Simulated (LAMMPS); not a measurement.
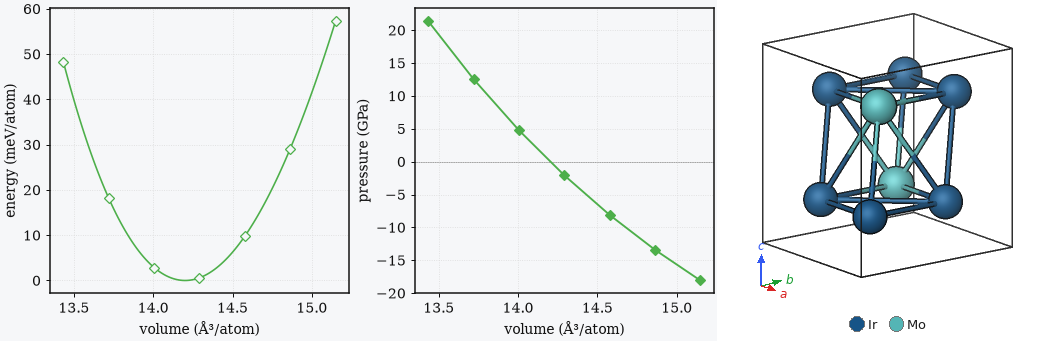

The plot gives the computed energy and pressure against volume for MoIr₃, space group P6_3/mmc (No. 194). The conventional cell is drawn beside the plot.

Cell as given: a = 5.487 Å, b = 5.487 Å, c = 4.385 Å, α = 90.00°, β = 90.00°, γ = 120.00°; 8 atoms.

Calculation (LAMMPS 22 Jul 2025 update 4): interatomic potential or force field; energies at scaled volumes of the given cell, shape and fractions fixed unless a setting frees them, counted from the fit's minimum, third-order Birch-Murnaghan fit.

- method: MEAM
- potentials: library.meam

Give the fitted equation-of-state parameters.

A third-order Birch–Murnaghan fit gives V0 = 14.20 Å³/atom, B0 = 332 GPa and B′ = 5.3.

Read off the course of the pressure.

It falls from 21.36 GPa at volume 13.43 Å³/atom to −18.07 GPa at 15.15 Å³/atom, and changes sign near 14.20 Å³/atom.

Limits of the calculation: cross terms by mixing rule; shape and atomic fractions are frozen while scaling, which makes layered, chain and framework solids too stiff.

Run time: the LAMMPS run behind this took 0.12 s on one thread of Arm Neoverse N1. Command: `lmp -in in.lammps -log none -nocite`. The host was shared, so the time is rough.
